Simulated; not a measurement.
**C4H6O2: trial inputs and their diagnosis**

Aim: try 3 inputs for C4H6O2 as typed, read how each ends, and find what has to change.

Computed with an electronic-structure code, Gaussian basis. Level: the settings change from run to run.

## 1. The molecule

The structure was relaxed beforehand with PBE0-D4 in a triple-zeta def2 set.

SMILES `C=COC(C)=O`, 12 atoms, charge 0, spin multiplicity 1.

Atoms are counted from 1 here; the program's logs count them from 0.

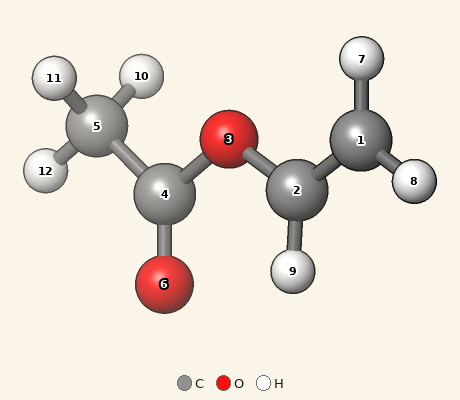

The geometry (carbon grey, oxygen red, hydrogen white); atoms are numbered from 1 in the order of the file.

## 2. Input 1

Input file in.yaml:

```yaml
crystal:
  periodic: [false, false, false]
  atoms:
    - {symbol: C, position_ang: [-0.549346, -2.475062, -0.098202]}
    - {symbol: C, position_ang: [-0.479707, -1.280377, 0.460260]}
    - {symbol: O, position_ang: [0.045730, -0.222220, -0.236267]}
    - {symbol: C, position_ang: [0.097605, 0.985185, 0.386060]}
    - {symbol: C, position_ang: [0.695766, 2.007360, -0.524474]}
    - {symbol: O, position_ang: [-0.287915, 1.173216, 1.503173]}
    - {symbol: H, position_ang: [-0.199791, -2.653369, -1.107280]}
    - {symbol: H, position_ang: [-0.966002, -3.300204, 0.461902]}
    - {symbol: H, position_ang: [-0.811951, -1.039852, 1.462002]}
    - {symbol: H, position_ang: [0.098071, 2.086334, -1.434671]}
    - {symbol: H, position_ang: [1.699261, 1.696216, -0.821232]}
    - {symbol: H, position_ang: [0.735181, 2.967673, -0.017172]}
basis:
  gaussian: {orbitals: STO-3G}
total_charge: -1
magnetization: {spin_polarized: true, initial_magnetization: 2}
hamiltonian: {xc: {name: wB97M-V}}
scf: {lower_state_search: light}
output: {forces: true}
```

Run with:

```bash
dft run in.yaml --threads 4 --pin off --events-out ev --progress --plain --max-ram 10444MiB
```

What it wrote:

```text
Error: a molecule whose nuclei and cores have a total charge of 46 cannot have a net charge of -1 together with 2 unpaired electrons
```

Wall time 0.05 s (4 threads of Arm Neoverse V1, shared host).

**Diagnosis.** The program refused the input. The number of unpaired electrons doesn't fit the electron count. Cure: make charge and initial_magnetization agree: an even electron count takes an even number of unpaired electrons.

## 3. Input 2

Input file in.yaml:

```yaml
crystal:
  periodic: [false, false, false]
  atoms:
    - {symbol: C, position_ang: [-0.569893, -2.307398, -0.115419]}
    - {symbol: C, position_ang: [-0.390720, -1.427271, 0.411060]}
    - {symbol: O, position_ang: [0.070182, -0.222486, -0.273448]}
    - {symbol: C, position_ang: [0.193247, 1.063878, 0.443626]}
    - {symbol: C, position_ang: [0.726710, 1.989386, -0.574974]}
    - {symbol: O, position_ang: [-0.311667, 1.263430, 1.396617]}
    - {symbol: H, position_ang: [-0.256598, -2.678006, -1.135111]}
    - {symbol: H, position_ang: [-0.980086, -3.485152, 0.477643]}
    - {symbol: H, position_ang: [-0.922032, -1.061659, 1.454567]}
    - {symbol: H, position_ang: [0.030883, 2.148600, -1.326091]}
    - {symbol: H, position_ang: [1.607099, 1.626872, -0.752951]}
    - {symbol: H, position_ang: [0.759282, 3.179164, -0.089763]}
basis:
  gaussian: {orbitals: cc-pVTZ}
hamiltonian: {xc: {name: HF}}
correlation: {method: mp2, frozen_orbitals: {C: 0}}
accuracy: high
output: {forces: true}
```

The command is unchanged.

What it wrote:

```text
Functional definition: HF
  name "HF"
  cite "Fock, Z. Phys. 61, 126 (1930) doi:10.1007/BF01340294"
  parent pbe
  exchange = exact_x
  correlation = 0
Error: "frozen_orbitals" has no count for O
```

Run time: 0.05 s. Hardware: 4 threads of Arm Neoverse V1, shared host.

**Diagnosis.** Refused before any calculation. Frozen orbitals are typed for one element alone, and the program wants a count for each. Its coordinates are also moved off the relaxed structure. Cure: leave frozen_orbitals out, or give every element a count that its core really has.

## 4. Input 3

Input file in.yaml:

```yaml
crystal:
  periodic: [false, false, false]
  atoms:
    - {symbol: C, position_ang: [-1.038113, -4.677191, -0.185576]}
    - {symbol: C, position_ang: [-0.906515, -2.419563, 0.869766]}
    - {symbol: O, position_ang: [0.086417, -0.419936, -0.446479]}
    - {symbol: C, position_ang: [0.184447, 1.861730, 0.729549]}
    - {symbol: C, position_ang: [1.314807, 3.793362, -0.991113]}
    - {symbol: O, position_ang: [-0.544081, 2.217058, 2.840586]}
    - {symbol: H, position_ang: [-0.377551, -5.014144, -2.092457]}
    - {symbol: H, position_ang: [-1.825480, -6.236483, 0.872869]}
    - {symbol: H, position_ang: [-1.534366, -1.965036, 2.762785]}
    - {symbol: H, position_ang: [0.185327, 3.942601, -2.711136]}
    - {symbol: H, position_ang: [3.211138, 3.205385, -1.551905]}
    - {symbol: H, position_ang: [1.389291, 5.608092, -0.032450]}
basis:
  gaussian: {orbitals: aug-pcseg-2, final_grid: {core_spheres: 20, valence_spheres: 16, degree: 47}, point_charges: [{charge: 1.00, position_ang: [6.509, 0.542, -0.090]}]}
hamiltonian: {xc: {name: SVWN5}}
scf: {lower_state_search: off}
output: {forces: true}
```

Same command.

What it wrote, shortened:

```text
Functional definition: SVWN5
  name "SVWN5"
  cite "Dirac, Proc. Camb. Phil. Soc. 26, 376 (1930) doi:10.1017/S0305004100016108"
  cite "Slater, Phys. Rev. 81, 385 (1951) doi:10.1103/PhysRev.81.385"
  cite "Vosko, Wilk & Nusair, Can. J. Phys. 58, 1200 (1980) doi:10.1139/p80-159"
[...]
1568 factors; their error is unknown
[...]
mean field -8224.51862183 eV, -302.2454845733 hartree, gradient 2.8e-6 eV, S^2 0.000000; 0 other end points of the search recorded, 0 dependent functions left out
[...]
reference -8224.51873412 eV, -302.2454886999 hartree; 23, 23 occupied and 391, 391 virtual orbitals, 1568 factors
Total energy: -8224.51873412 eV, -302.2454886999 hartree
Atom 0 at    -1.038113    -4.677191    -0.185576 Å, force    -0.171557    -0.749591    -0.178951 eV/Å
Atom 1 at    -0.906515    -2.419563     0.869766 Å, force     0.120910     0.769535     0.376757 eV/Å
[...]
Atom 4 at     1.314807     3.793362    -0.991113 Å, force     0.610800     1.306267    -1.079042 eV/Å
Atom 5 at    -0.544081     2.217058     2.840586 Å, force     1.609832    -0.810452    -4.530252 eV/Å
Atom 6 at    -0.377551    -5.014144    -2.092457 Å, force    -0.948469     0.365272     2.679404 eV/Å
Atom 7 at    -1.825480    -6.236483     0.872869 Å, force     1.120507     2.045597    -1.593251 eV/Å
Atom 8 at    -1.534366    -1.965036     2.762785 Å, force     0.772893    -0.600572    -2.486344 eV/Å
Atom 9 at     0.185327     3.942601    -2.711136 Å, force     1.583605    -0.263479     2.455481 eV/Å
Atom 10 at     3.211138     3.205385    -1.551905 Å, force    -2.583773     0.776899     0.798051 eV/Å
Atom 11 at     1.389291     5.608092    -0.032450 Å, force    -0.087991    -2.615696    -1.354377 eV/Å
Dipole moment:    -0.547936    -1.138266    -0.392007 e Å
Checks for a lower state left out: stability, starts, cluster_reference, orbital_swaps, neighbouring_geometries, increment
```

It took 7.5 s on 4 threads of Arm Neoverse V1, shared host; peak memory 0.61 GiB.

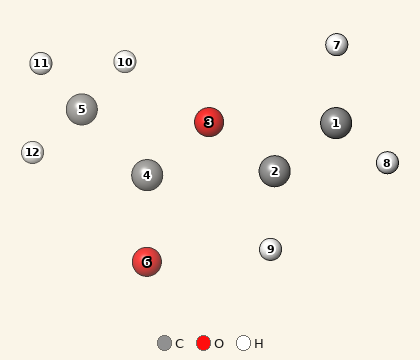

The geometry of this input.

Diagnosis: The run converged, but a converged run isn't a right one. The coordinates are in bohr but typed as ångström. The shortest distance is 2.04 Å (C1–H8), against 1.08 Å in the relaxed molecule. Its energy is no property of the relaxed molecule. To mend it, take the coordinates from the file in ångström, and remove the point charge.

## 5. How the tries ended

| input | level | ended | cause | time |
| --- | --- | --- | --- | --- |
| 1 | wB97M-V/STO-3G | refused | the number of unpaired electrons doesn't fit the electron count | 0.05 s |
| 2 | MP2/cc-pVTZ | refused | frozen orbitals are typed for one element alone, and the program wants a count for each | 0.05 s |
| 3 | SVWN5/aug-pcseg-2 | converged | the coordinates are in bohr but typed as ångström | 7.5 s |

**Reading.** 2 refused, 1 converged. A refusal costs next to no computing time. The dangerous case is the input that converges on a wrong geometry, charge, spin, basis or grid: often only a look at the input shows it.
